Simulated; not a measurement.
## Single-point calculation of C2H8NSb

C2H8NSb, computed with RKS r2SCANh-d3bjatm/def2-SVPD.

The geometry comes from this level: PBE0-D4/def2-TZVP. Figures and captions count atoms from 1; the log counts them from 0 in places.

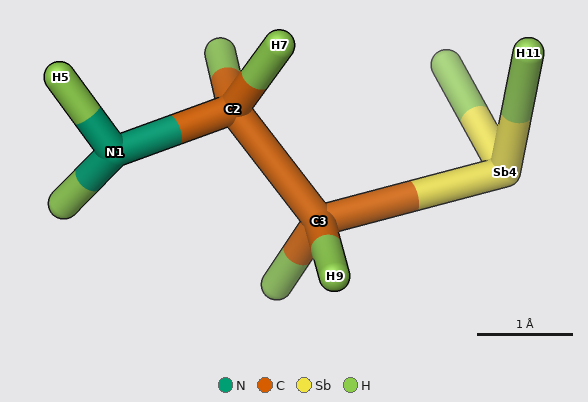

The structure (stick view, seen at a tilt; atoms are numbered from 1 in the order of the input). Sticks mark near contacts.

The input
```yaml
crystal:
  periodic: [false, false, false]
  atoms:
    - {symbol: N, position_ang: [-0.426899, 1.875214, -0.242687]}
    - {symbol: C, position_ang: [-0.411354, 0.418953, -0.288092]}
    - {symbol: C, position_ang: [0.783114, -0.118883, 0.471650]}
    - {symbol: Sb, position_ang: [1.024185, -2.268705, 0.394414]}
    - {symbol: H, position_ang: [-1.176554, 2.242562, -0.816207]}
    - {symbol: H, position_ang: [-0.594442, 2.197002, 0.703314]}
    - {symbol: H, position_ang: [-0.337118, 0.120378, -1.337994]}
    - {symbol: H, position_ang: [-1.328338, -0.048203, 0.103560]}
    - {symbol: H, position_ang: [1.706337, 0.321733, 0.087469]}
    - {symbol: H, position_ang: [0.721711, 0.139705, 1.533588]}
    - {symbol: H, position_ang: [0.744194, -2.351748, -1.292499]}
    - {symbol: H, position_ang: [-0.627836, -2.583206, 0.717583]}
basis:
  gaussian: {orbitals: def2-SVPD, nuclear_model: gaussian}
hamiltonian: {xc: {name: r2SCANh}, dispersion: d3bjatm}
accuracy: high
output: {forces: true}
```

Hardware: 4 threads of Arm Neoverse V1, 23 GiB of memory available, shared host.

Launch command:
```bash
dft run in.yaml --threads 4 --pin off --events-out ev --progress --plain --max-ram 10444MiB
```

Log
```
Functional definition: r2SCANh
  name "r2SCANh"
  cite "Bursch, Neugebauer, Ehlert & Grimme, J. Chem. Phys. 156, 134105 (2022) doi:10.1063/5.0086040"
  cite "Furness, Kaplan, Ning, Perdew & Sun, J. Phys. Chem. Lett. 11, 8208 (2020) doi:10.1021/acs.jpclett.0c02405"
  cite "Furness, Kaplan, Ning, Perdew & Sun, J. Phys. Chem. Lett. 11, 9248 (2020) doi:10.1021/acs.jpclett.0c03077"
  parent r2scan
  parameter a = 0.1
  parameter k0 = 0.174
  parameter k1 = 0.065
  parameter a1 = 4.9479
  exchange = (1 - a)*r2scan_x(k0 = k0, k1 = k1, a1 = a1) + a*exact_x
  correlation = r2scan_c
3413 factors; integrals over basis functions are off by at most 3.3e-9 eV
mean field evaluation 1: about -10219.9914 eV, gradient 6.0e1 eV
mean field evaluation 2: about -10201.1032 eV, gradient 1.0e2 eV
mean field evaluation 4: about -10228.5895 eV, gradient 3.1e0 eV
mean field evaluation 8: about -10228.6695 eV, gradient 9.6e-2 eV
mean field evaluation 16: about -10228.6695 eV, gradient 3.0e-5 eV
mean field -10228.66952478 eV, -375.8966717946 hartree, gradient 1.2e-8 eV, S^2 0.000000; 0 other end points of the search recorded, 0 dependent functions left out
the calculation of the forces begins
reference -10228.66952567 eV, -375.8966718273 hartree; 25, 25 occupied and 131, 131 virtual orbitals, 3413 factors
Total energy: -10228.74671150 eV, -375.8995083542 hartree
Atom 0 at    -0.426899     1.875214    -0.242687 Å, force     0.001373    -0.059999    -0.033339 eV/Å
Atom 1 at    -0.411354     0.418953    -0.288092 Å, force     0.114590     0.096327     0.029546 eV/Å
Atom 2 at     0.783114    -0.118883     0.471650 Å, force    -0.096963    -0.008828    -0.071686 eV/Å
Atom 3 at     1.024185    -2.268705     0.394414 Å, force     0.146389    -0.306752     0.068435 eV/Å
Atom 4 at    -1.176554     2.242562    -0.816207 Å, force    -0.056180     0.083997    -0.046623 eV/Å
Atom 5 at    -0.594442     2.197002     0.703314 Å, force    -0.008505     0.082199     0.098781 eV/Å
Atom 6 at    -0.337118     0.120378    -1.337994 Å, force     0.004442    -0.047623    -0.175093 eV/Å
Atom 7 at    -1.328338    -0.048203     0.103560 Å, force    -0.167343    -0.062965     0.059365 eV/Å
Atom 8 at     1.706337     0.321733     0.087469 Å, force     0.165917     0.109017    -0.070029 eV/Å
Atom 9 at     0.721711     0.139705     1.533588 Å, force    -0.016047     0.079686     0.195366 eV/Å
Atom 10 at     0.744194    -2.351748    -1.292499 Å, force    -0.031510     0.018763    -0.045633 eV/Å
Atom 11 at    -0.627836    -2.583206     0.717583 Å, force    -0.056162     0.016178    -0.009089 eV/Å
Dipole moment:    -0.220909     0.107559     0.105245 e Å
```

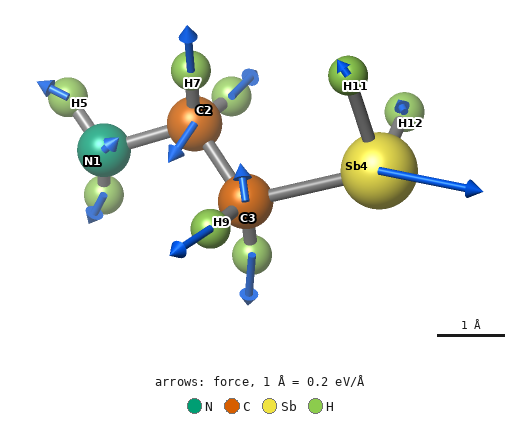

Forces on the atoms as blue arrows (ball-and-stick view, seen at a tilt; atoms are numbered from 1 in the order of the input). The largest act on Sb4 (0.35 eV/Å); H9, H10 (0.21 eV/Å); H8 (0.19 eV/Å); H7 (0.18 eV/Å), among others. The geometry is not a stationary point of this energy.

Key numbers

```json
{"quantity": "outcome", "value": "converged"}
{"quantity": "total energy", "value": "−10228.7467 eV"}
{"quantity": "mean-field energy", "value": "−10228.6695 eV"}
{"quantity": "dispersion energy", "value": "−0.0772 eV"}
{"quantity": "SCF solution under orbital rotations", "value": "stable"}
{"quantity": "largest force (length of the vector)", "value": "0.347 eV/Å"}
{"quantity": "dipole moment", "value": "1.28 D"}
{"quantity": "wall time", "value": "17 s (CPU time 63 s)"}
{"quantity": "peak memory", "value": "0.93 GiB"}
```
